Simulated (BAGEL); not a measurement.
**One shape, several levels: AlCl (aluminium monochloride)**

Aim: a comparison of 5 runs (HF/STO-3G, HF/3-21G, HF/6-31G*, CASPT2(10,8)/6-31G*, FCI/STO-3G) of AlCl (aluminium monochloride). 

Program for the calculation: BAGEL 1.2.2.

11 further runs of the same task are left out: 11 set aside as unsound or not needed.

**Experimental background.**

For the free AlCl molecule, ultraviolet absorption in laser-ablated gas cooled by helium puts the A¹Π(v′=0) ← X¹Σ⁺(v=0) Q branch of Al³⁵Cl, a peak of overlapping lines, at 38237.4877 ± 0.0005 cm⁻¹ [1]. Laser-induced fluorescence in a cryogenic buffer-gas beam used the same Q transitions, at a nominal wavelength of 261.5 nm [2]. A Dunham fit to the absorption data, which cover only the 0–0 and 1–1 bands, gives a minimum-to-minimum energy Tₑ of 38253.22 ± 0.02 cm⁻¹ [1]. The Q-branch peak lies about 16 cm⁻¹ below this, chiefly because the zero-point energy is smaller in the A state.

For the A state, the fit gives harmonic frequencies ωₑ of 452.54 ± 0.05 cm⁻¹ (Al³⁵Cl) and 447.19 ± 0.05 cm⁻¹ (Al³⁷Cl) [1]; anharmonicity puts the fundamentals about 11 cm⁻¹ lower. The rotational constants Bₑ are 0.24535 ± 0.00002 and 0.23958 ± 0.00002 cm⁻¹, respectively [1]. The equilibrium bond length is reported as 2.1220 Å [1], but Bₑ implies a bond about 0.002 Å longer, so the third decimal is doubtful.

For the a³Π₁ state, two experimental Tₑ values quoted from earlier work are 24593.84 and 24855.46 cm⁻¹ [1]. Their difference is close to the zero-point energy of the triplet state, so the higher value may refer to its v=0 level, counted from the ground-state minimum, rather than to its own minimum. The same two experiments give a³Π₁–a³Π₀ splittings of 65.84 and 62.36 cm⁻¹, and a³Π₂–a³Π₁ splittings of 64.16 and 64.29 cm⁻¹ [1]; the spread is thus much larger for the lower interval.

Sources

[1] "Spectroscopy on the $A^1\Pi \leftarrow X^1\Sigma^+$ Transition of Buffer-Gas Cooled AlCl" (2021, arXiv:2105.01211)
[2] "Low Duty Cycle Pulsed UV Technique for Spectroscopy of Aluminum Monochloride" (2024, arXiv:2406.03483)

This is context; the session makes no direct comparison.

### Step 1. Starting point

The species is AlCl (2 atoms), meant as a singlet with charge 0. As SMILES, `[Al][Cl]`. The Al1–Cl2 distance was set to 3.195 Å, away from the relaxed value.

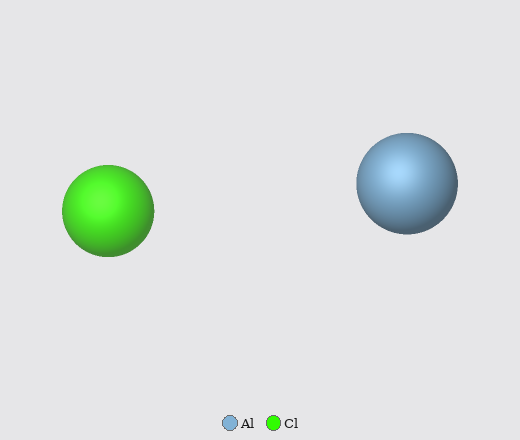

Viewed from a chosen angle; aluminium light blue, chlorine green.

### Step 2. The energy at HF/STO-3G (density fitting with qzvpp-jkfit) (run 1)

The input, hf.json:

```json
{ "bagel": [

{
  "title": "molecule",
  "basis": "sto-3g",
  "df_basis": "qzvpp-jkfit",
  "angstrom": true,
  "geometry": [
    { "atom": "Al", "xyz": [       0.000000,       0.000000,      -1.065087 ] },
    { "atom": "Cl", "xyz": [       0.000000,       0.000000,       2.130113 ] }
  ]
},

{
  "title": "hf"
},

{
  "title": "print",
  "file": "orbitals.molden",
  "orbitals": true
}

]}
```

The run is started by

```sh
$ BAGEL_NUM_THREADS=1 BAGEL hf.json > hf.out
```

The log of the run:

```text
* using 1 threads per process

  ===============================================================
  ===============================================================

  *** Geometry ***

  { "atom" : "Al", "xyz" : [      0.000000,      0.000000,     -2.012723 ] },
  { "atom" : "Cl", "xyz" : [      0.000000,      0.000000,      4.025330 ] },

  Number of auxiliary basis functions:      256

  Since a DF basis is specified, we compute 2- and 3-index integrals:
    o Being stored without compression. Storage requirement is 0.001 GB

  Number of basis functions:       18
  Number of electrons      :       30

    * METHOD: MOLECULE                             0.04

  *** RHF ***

  === Nuclear Repulsion ===
    36.6012029163

      * DIIS with orbital gradients will be used.

  === RHF iteration (sto-3g) ===
      0       -693.53084150          0.00984060           0.00
      1       -693.55092134          0.00250413           0.00
      2       -693.55311427          0.00062043           0.00
      3       -693.55322763          0.00007099           0.00
      4       -693.55322973          0.00001465           0.00
      5       -693.55322984          0.00000206           0.00
      6       -693.55322984          0.00000026           0.00
      7       -693.55322984          0.00000002           0.00
      8       -693.55322984          0.00000000           0.00
    * SCF iteration converged.

    * Permanent dipole moment:
           (    0.000000,     0.000000,     4.885834) a.u.

    * METHOD: HF                                   0.06

    * METHOD: PRINT                                0.00

  ===============================================================
```

Run time: 0.26 s. Hardware: 1 thread of Arm Neoverse V2, shared host.

### Step 3. The energy at HF/3-21G (density fitting with qzvpp-jkfit) (run 2)

The input, job.json:

```json
{ "bagel" : [

{
  "title" : "molecule",
  "basis" : "3-21g",
  "df_basis" : "qzvpp-jkfit",
  "angstrom" : "true",
  "geometry" : [
    { "atom" : "Al", "xyz" : [    0.000000,    0.000000,   -1.065087 ] },
    { "atom" : "Cl", "xyz" : [    0.000000,    0.000000,    2.130113 ] }
  ]
},
{
  "title" : "hf"
},
{
  "title" : "print",
  "file" : "orbitals.molden",
  "orbitals" : "true"
}

]}
```

The run is started by

```sh
$ BAGEL_NUM_THREADS=1 BAGEL job.json > job.out
```

The log of the run:

```text
* using 1 threads per process

  ===============================================================
  ===============================================================

  *** Geometry ***

  { "atom" : "Al", "xyz" : [      0.000000,      0.000000,     -2.012723 ] },
  { "atom" : "Cl", "xyz" : [      0.000000,      0.000000,      4.025330 ] },

  Number of auxiliary basis functions:      256

  Since a DF basis is specified, we compute 2- and 3-index integrals:
    o Being stored without compression. Storage requirement is 0.001 GB

  Number of basis functions:       26
  Number of electrons      :       30

    * METHOD: MOLECULE                             0.04

  *** RHF ***

  === Nuclear Repulsion ===
    36.6012029163

      * DIIS with orbital gradients will be used.

  === RHF iteration (3-21g) ===
      0       -697.83736268          0.01673244           0.00
      1       -697.89167447          0.00756864           0.00
      2       -697.90213687          0.00110179           0.00
      3       -697.90252136          0.00031361           0.00
      4       -697.90256186          0.00011477           0.00
      5       -697.90256791          0.00001476           0.00
      6       -697.90256799          0.00000204           0.00
      7       -697.90256800          0.00000032           0.00
      8       -697.90256800          0.00000014           0.00
      9       -697.90256800          0.00000002           0.00
     10       -697.90256800          0.00000000           0.00
    * SCF iteration converged.

    * Permanent dipole moment:
           (    0.000000,     0.000000,     3.890896) a.u.

    * METHOD: HF                                   0.08

    * METHOD: PRINT                                0.00

  ===============================================================
```

It took 0.28 s on 1 thread of Arm Neoverse V2, shared host.

Run 3 isn't shown in full; the table further down has it.

### Step 4. The energy at CASPT2(10,8)/6-31G(d) (density fitting with qzvpp-jkfit, spherical functions) (run 4)

The input, input.json:

```json
{ "bagel" : [

{
  "title" : "molecule",
  "basis" : "6-31gs.json",
  "df_basis" : "qzvpp-jkfit",
  "angstrom" : true,
  "geometry" : [
    { "atom" : "Al", "xyz" : [       0.000000,       0.000000,      -1.065087 ] },
    { "atom" : "Cl", "xyz" : [       0.000000,       0.000000,       2.130113 ] }
  ]
},

{ "title" : "hf" },

{ "title" : "casscf", "nstate" : 1, "nact" : 8, "nclosed" : 10, "maxiter" : 200, "natocc" : true },

{ "title" : "print", "file" : "orbitals.molden", "orbitals" : true },

{ "title" : "smith", "method" : "caspt2", "ms" : true, "xms" : true, "sssr" : true, "shift" : 0.0, "ncore" : 10 }

]}
```

The basis set 6-31G* is read from a file made from the Basis Set Exchange's data (not shown).

The run is started by

```sh
$ BAGEL_NUM_THREADS=1 BAGEL input.json > input.out
```

The log of the run:

```text
* using 1 threads per process

  ===============================================================
  ===============================================================

  *** Geometry ***

  { "atom" : "Al", "xyz" : [      0.000000,      0.000000,     -2.012723 ] },
  { "atom" : "Cl", "xyz" : [      0.000000,      0.000000,      4.025330 ] },

  Number of auxiliary basis functions:      256

  Since a DF basis is specified, we compute 2- and 3-index integrals:
    o Being stored without compression. Storage requirement is 0.003 GB

  Number of basis functions:       36
  Number of electrons      :       30

    * METHOD: MOLECULE                             0.04

  *** RHF ***

  === Nuclear Repulsion ===
    36.6012029163

      * DIIS with orbital gradients will be used.

[... 6 lines left out ...]
    * SCF iteration converged.
[... 1 line left out ...]
    * Permanent dipole moment:
[... 22 lines left out ...]
    * Second-order optimization converged. *
[... 11 lines left out ...]
     * ci vector, state   0, <S^2> = 0.0000
[... 7 lines left out ...]
    * METHOD: PRINT                                0.00

  === SMITH program ===

    * freezing 10 orbitals

    * Approximate memory requirement for SMITH calulation per MPI process:
      o Storage requirement for T-amplitude, lambda, and residual is 0.00 GB
      o Storage requirement for MO integrals is 0.00 GB
    * Calculating and saving rdm4f

    * Zeroth order energy : state  0       -4.8731605038

    * CASPT2 iteration is performed using redundant basis

      ---- iteration ----

        0    -0.13145424     0.00696307      0.06
        1    -0.13208779     0.00068911      0.11
        2    -0.13210406     0.00010056      0.11
        3    -0.13210424     0.00001198      0.11
        4    -0.13210425     0.00000186      0.11
        5    -0.13210425     0.00000021      0.11

      -------------------

    * CASPT2 energy : state  0     -701.5462396631
        reference weight              0.9503712843

    * METHOD: SMITH                                1.59

  ===============================================================
```

Wall time 3.9 s (1 thread of Arm Neoverse V2, shared host); peak memory 0.2 GiB.

### Step 5. A single-point energy at FCI/STO-3G (density fitting with qzvpp-jkfit) (run 5)

The input, input.json:

```json
{ "bagel" : [

{
  "title" : "molecule",
  "basis" : "sto-3g",
  "df_basis" : "qzvpp-jkfit",
  "angstrom" : true,
  "geometry" : [
    { "atom" : "Al", "xyz" : [       0.000000,       0.000000,      -1.065087 ] },
    { "atom" : "Cl", "xyz" : [       0.000000,       0.000000,       2.130113 ] }
  ]
},

{ "title" : "hf" },

{ "title" : "fci", "nstate" : 1, "ncore" : 10 }

]}
```

The run is started by

```sh
$ BAGEL_NUM_THREADS=1 BAGEL input.json > input.out
```

The log of the run:

```text
* using 1 threads per process

  ===============================================================
  ===============================================================

  *** Geometry ***

  { "atom" : "Al", "xyz" : [      0.000000,      0.000000,     -2.012723 ] },
  { "atom" : "Cl", "xyz" : [      0.000000,      0.000000,      4.025330 ] },

  Number of auxiliary basis functions:      256

  Since a DF basis is specified, we compute 2- and 3-index integrals:
    o Being stored without compression. Storage requirement is 0.001 GB

  Number of basis functions:       18
  Number of electrons      :       30

    * METHOD: MOLECULE                             0.04

  *** RHF ***

  === Nuclear Repulsion ===
    36.6012029163

      * DIIS with orbital gradients will be used.

  === RHF iteration (sto-3g) ===
      0       -693.53084150          0.00984060           0.00
      1       -693.55092134          0.00250413           0.00
      2       -693.55311427          0.00062043           0.00
[... 5 lines of this table left out ...]
      8       -693.55322984          0.00000000           0.00
    * SCF iteration converged.

    * Permanent dipole moment:
           (    0.000000,     0.000000,     4.885834) a.u.

    * METHOD: HF                                   0.06

  ---------------------------
        FCI calculation
  ---------------------------

  Performs exactly the same way as Knowles & Handy 1984 CPL

  o alpha-beta strings
      length:           112
  o size of the space
      determinant space:  3136
      spin-adapted space: 1176

  o single displacement lists (alpha)
      length:          1120
  o single displacement lists (beta)
      length:          1120

     guess   0:   closed 11111...             open ........

  === FCI iteration ===

      0  0      -693.55322984     2.99e-03      0.00
      1  0      -693.59089496     3.83e-04      0.00
      2  0      -693.59135864     1.79e-04      0.00
[... 10 lines of this table left out ...]
     13  0 *    -693.59148644     7.94e-11      0.00

     * ci vector, state   0, <S^2> = -0.0000
       22222...    -0.9739996537
       2.222.2.     0.1282788096
       2.2222..     0.1282788096
       2.222..2     0.1034768851
       2222...2     0.0526130990

    * METHOD: FCI                                  0.02

  ===============================================================
```

It took 0.28 s on 1 thread of Arm Neoverse V2, shared host.

### Step 6. Overview of the runs

| run | level | iteration cap | active rule | energy (Eh) | dipole moment (D) | HOMO energy (eV) | LUMO energy (eV) | wall time |
| --- | --- | --- | --- | --- | --- | --- | --- | --- |
| 1 | HF/STO-3G (density fitting with qzvpp-jkfit) | – | – | -693.553230 | 12.42 | -4.20 | 5.83 | 0.26 s |
| 2 | HF/3-21G (density fitting with qzvpp-jkfit) | – | – | -697.902568 | 9.89 | -9.11 | -0.64 | 0.28 s |
| 3 | HF/6-31G* (density fitting with qzvpp-jkfit, spherical functions) | – | – | -701.373704 | 9.93 | -9.23 | -0.63 | 0.34 s |
| 4 | CASPT2(10,8)/6-31G* (density fitting with qzvpp-jkfit, spherical functions) | 200 | valence | -701.546240 | – | – | – | 3.9 s |
| 5 | FCI/STO-3G (density fitting with qzvpp-jkfit) | – | – | -693.591486 | – | – | – | 0.28 s |

### Step 7. Summary of results

| quantity | value |
| --- | --- |
| run 5: total energy | -693.59149 Eh |

In words: Against full CI in this basis: HF +38.3 mEh. Over runs 1, 2, 3 the dipole moment (its size) runs from 9.89 D (HF/3-21G) to 12.42 D (HF/STO-3G). Over runs 1, 2, 3 the HOMO–LUMO gap runs from 8.47 eV (HF/3-21G) to 10.03 eV (HF/STO-3G). In runs 1, 5 the basis is minimal, so the values are rough. All runs together took 5.1 s, the longest 3.9 s.
